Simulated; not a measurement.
**A series of single points on AlInSb2**

System: AlInSb2 (4 atoms in the cell).
Method: DFT r2SCAN, scalar-relativistic, plane waves, PAW, no spin polarisation.

The 7 runs differ only in the geometry, by a shift of atoms along one path in a fixed cell. The shift s is measured from run 4: Al1 moves along the Cartesian direction (0.00, 1.00, 0.00), and In2, Sb3 and Sb4 with it in fixed proportion. The structure derives from a Materials Project entry.

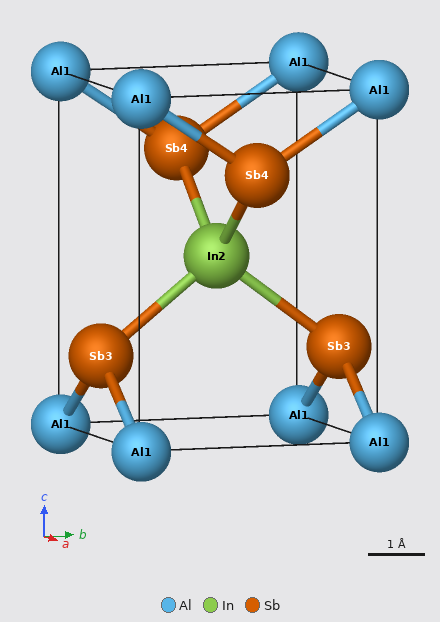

Figure 1. The structure of run 4 (ball-and-stick view of the cell of the calculation, set on other vectors, seen slightly off an axis; atoms are numbered from 1 in the order of the input). An atom can appear more than once, as a periodic image.

### Input of run 4
```yaml
crystal:
  lattice:
    - [4.4978524244, 0.0, 0.0]
    - [0.0, 4.4978524244, 0.0]
    - [0.0, 0.0, 6.3580304313]
  atoms:
    - { symbol: Al, position: [0.0, 0.0250119367, 0.0] }
    - { symbol: In, position: [0.5, 0.4821863424, 0.5] }
    - { symbol: Sb, position: [0.0, 0.5249218428, 0.2330317749] }
    - { symbol: Sb, position: [0.5, -0.0136663566, 0.7669682251] }
basis:
  ecutwfc: 500
kpoints:
  mp_grid: { grid: [6, 6, 4] }
hamiltonian:
  xc: r2scan
scf:
  occupations: { method: gaussian, width: 0.05 }
output:
  forces: true
  stress: true
  eigenvalues: true
```

Command:
```bash
dft run input.yaml --threads 2 --pin off --max-ram 5120MiB --backend cpu --events-out ev --progress --plain --runs-dir out
```

Run 2 differs from it as follows:
```diff
-    - { symbol: Al, position: [0.0, 0.0250119367, 0.0] }
-    - { symbol: In, position: [0.5, 0.4821863424, 0.5] }
-    - { symbol: Sb, position: [0.0, 0.5249218428, 0.2330317749] }
-    - { symbol: Sb, position: [0.5, -0.0136663566, 0.7669682251] }
+    - { symbol: Al, position: [0.0, 0.0083373122, 0.0] }
+    - { symbol: In, position: [0.5, 0.4940621141, 0.5] }
+    - { symbol: Sb, position: [0.0, 0.5083072809, 0.2330317749] }
+    - { symbol: Sb, position: [0.5, -0.0045554522, 0.7669682251] }
```

### Results, with one run withheld

| run | shift s of Al1 (Å) | free energy per atom, from the lowest run given (meV) | pressure (GPa) | gap on the mesh (eV) | force along the path (eV/Å) |
| --- | --- | --- | --- | --- | --- |
| 1 | −0.4125 | 32.22 | −0.62 | 0.73 | 1.012 |
| 2 | −0.0750 | ? | ? | ? | ? |
| 3 | −0.0375 | 0.00 | −0.04 | 0.93 | −0.202 |
| 4 | 0.0000 | 2.40 | −0.09 | 0.92 | −0.311 |
| 5 | 0.0750 | 10.45 | −0.26 | 0.86 | −0.555 |
| 6 | 0.1125 | 16.30 | −0.36 | 0.82 | −0.694 |
| 7 | 0.1500 | 23.51 | −0.49 | 0.78 | −0.846 |

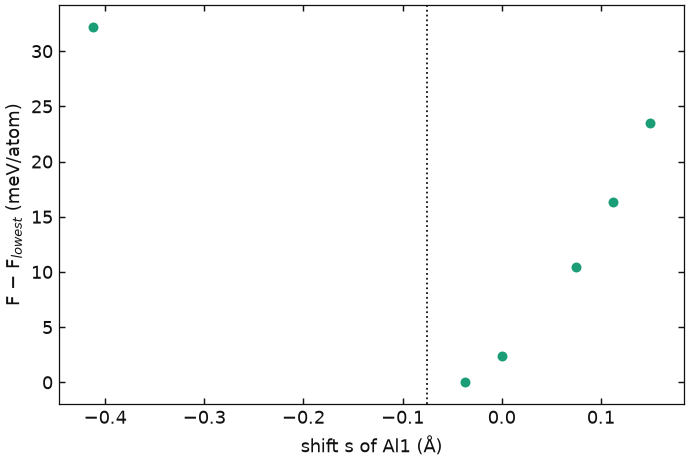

Figure 2. Free energy per atom of the runs given; the dotted line marks run 2.

Estimate the energy of run 2 from the others.

A cubic polynomial in the coordinate, fitted to the 6 runs given, misses them by at most 0.06 meV per atom. With x = s + 0.0187, it reads F = 1.051 + 61.478 x + 403.89 x² + 118.82 x³ (meV per atom). At run 2 it gives −1.15 meV per atom, and the run itself gives −1.41. The slope of the fit gives a force −dF/ds of −0.069 eV/Å along the path (summed over the atoms that move), and the printed forces give −0.100 eV/Å. The fit has its minimum at s = −0.0976 Å. The gap on the mesh lies between 0.73 eV (run 1) and 0.94 eV (run 2); run 2 has 0.94 eV. These are gaps of this functional on this mesh, which can miss the band edges; they aren't the measured gap.

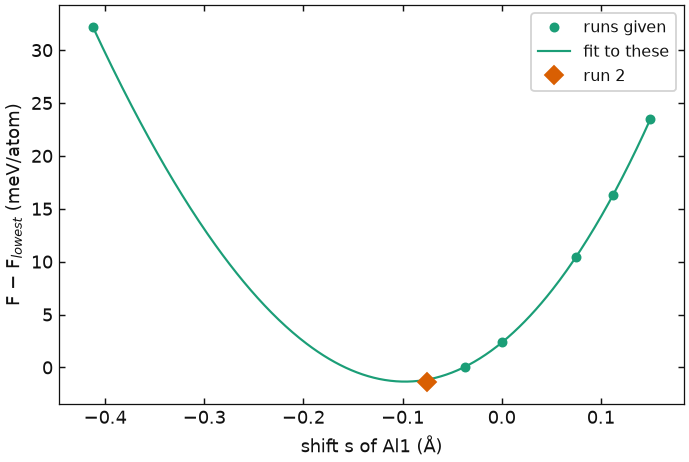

Figure 3. The fit and the withheld run.

### Output, shortened to warnings, some set-up lines, iterations and results (run 2)
```
Basis set: ecut = 500 eV, 3299 PW (Γ), exchange–correlation on 144×144×192 points (64 copies of the dense FFT grid, shifted against one another)
Symmetry: 2 space group operations
k-points: 56 of 144 (time reversal used)
Initial density: superposition of atomic densities (neutral atoms: chi_scale 0, normalization atom), corrected by the library's trained network
[...]
SCF iter   1: F=—  HF=-19151.448576 eV  |F-HF|=—  |Δ(HF+E_count)|=         —  Δρ=5.04e-3  dr2=2.56e-2  dr2_τ=1.24e-2  ethr=1.77e-3  ⟨swp⟩=8.0  Hψ=7883  notcnv=0
SCF iter   2: F=—  HF=-19151.469251 eV  |F-HF|=—  |Δ(HF+E_count)|=   2.07e-2  Δρ=2.20e-3  dr2=5.46e-3  dr2_τ=8.17e-5  ethr=5.55e-5  ⟨swp⟩=2.1  Hψ=2972  notcnv=0  defer=56
SCF iter   3: F=—  HF=-19151.468822 eV  |F-HF|=—  |Δ(HF+E_count)|=   4.29e-4  Δρ=6.42e-4  dr2=4.60e-4  dr2_τ=1.06e-5  ethr=1.19e-5  ⟨swp⟩=2.0  Hψ=1800  notcnv=0
SCF iter   4: F=—  HF=-19151.468850 eV  |F-HF|=—  |Δ(HF+E_count)|=   2.84e-5  Δρ=1.00e-4  dr2=1.92e-5  dr2_τ=6.66e-7  ethr=1.00e-6  ⟨swp⟩=2.0  Hψ=1946  notcnv=0
SCF iter   5: F=—  HF=-19151.468859 eV  |F-HF|=—  |Δ(HF+E_count)|=   9.09e-6  Δρ=2.91e-5  dr2=1.53e-6  dr2_τ=3.93e-8  ethr=4.18e-8  ⟨swp⟩=2.0  Hψ=1965  notcnv=0
SCF iter   6: F=-19151.468860 eV  HF=-19151.468860 eV  |F-HF|=4.62e-8  |Δ(HF+E_count)|=   6.98e-7  Δρ=8.13e-6  dr2=7.18e-8  dr2_τ=1.96e-9  ethr=2.17e-10  ⟨swp⟩=5.9  Hψ=7854  …
SCF 1 converged in 6 iterations: F = -19151.468860 eV  dr2 = 7.18e-8
SCF converged after 6 iterations
Free energy (F): -19151.468860 eV
Harris-Foulkes:  -19151.468860 eV  (|F-HF|=4.62e-8)
Internal energy: -19151.468860 eV  (E = F + TS)
E sigma→0 (E₀):  -19151.468860 eV
Fermi energy:    6.921366 eV
--- Per-component energies (eV) ---
  E_band       = -507.127826
  E_kinetic    = 677.982082
  E_local      = -5303.723492  (includes V_loc(G=0)·N_el)
  E_nonlocal   = 1105.619376
  E_hartree    = 2334.066792
  E_xc         = -490.862074
  E_vxc        = -341.150902  (∫ρ·V_xc dr)
  E_paw        = -13864.880518  (= ΣΔE_a)
  E_vpaw       = -1336.344208  (= ΣTr[D̂ρ^β])
  E_aug_tail   = 0.000006  (compensation charges beyond the density's cutoff)
  E_vtau       = 22.350973  (kinetic-family band-sum trace: ∫τ·v_τ [+ j·A + Jᵃ·Aᵃ] dr)
  E_ewald      = -3611.588543
  E_core_change = 1.917512  (= ΣΔE_core)
  E_smearing   = -0.000000  (= −TS)
  E_closure    = -0.000000  (closes the sum)
  Σ components = -19151.468860   (vs F -19151.468860, Δ=0.00e0)
--- Forces (eV/Å), atoms counted from 1 ---
  atom   1  Al     0.00000000    -0.01118086    -0.00370980
  atom   2  In     0.00000000     0.03359386    -0.00577369
  atom   3  Sb     0.00000000    -0.04979853     0.00444333
  atom   4  Sb     0.00000000     0.02738091     0.00504017
  max |Σ_I F_I| component: 4.62e-6 eV/Å
--- Stress (GPa, compression-positive) ---
       -0.018449       0.000000       0.000000
        0.000000      -0.001337      -0.064923
        0.000000      -0.064931      -0.004342
  P = ⅓ Tr σ = -0.0080 GPa (-0.080 kbar)
```

Timing: 7 timed runs behind this (r2SCAN single point; inputs of 4 atoms) took 24 to 25 s of wall time each (median 25 s), on 2 threads of Arm Neoverse V1. The hosts were shared with other jobs. The program was a development build.
